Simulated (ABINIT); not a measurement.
# Band structure of TlBr

TlBr, cubic, space group Pm3̄m (No. 221); a = 3.980 Å. The plot shows bands taken from a PBE calculation by ABINIT (a plane-wave cutoff of 925 eV). Dots are the computed points. Zero is the top of the valence band.

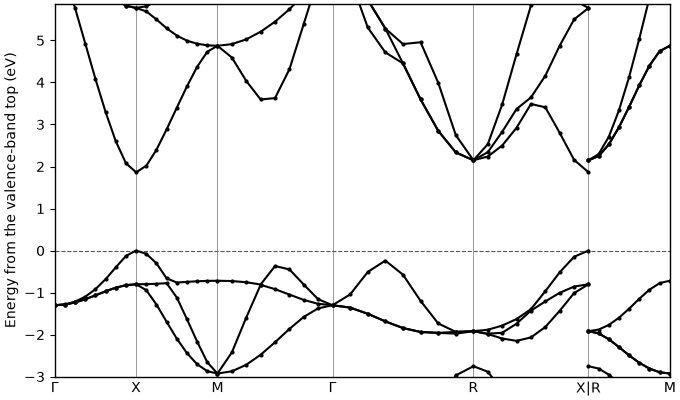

Both band edges lie at X on this path. The smallest gap on the path, 1.86 eV, is a vertical one to within 0.01 eV. Gaps from PBE tend to fall short of measured ones, often by a third or more. The run leaves out spin–orbit coupling, which for Tl splits and shifts bands noticeably.

| point | highest filled (eV) | lowest empty (eV) | difference (eV) |
| --- | --- | --- | --- |
| Γ | −1.30 | 7.02 | 8.32 |
| X | 0.00 | 1.86 | 1.86 |
| M | −0.72 | 4.87 | 5.59 |
| R | −1.92 | 2.15 | 4.07 |

Some of these levels lie outside the frame of the plot.

Measured cost of this study's runs, whether or not they are used above (ABINIT, PBE, TlBr, 2 atoms, cutoff 34 Ha), all on 8 MPI ranks of AMD EPYC 7B13 (Zen 3), shared host:

| run | k-mesh | wall time |
| --- | --- | --- |
| SCF | 6×6×6 | 12 s |
| bands | – | 12 s |

Each time is that of one step. Some steps read the files of earlier runs, which need not all be listed here.
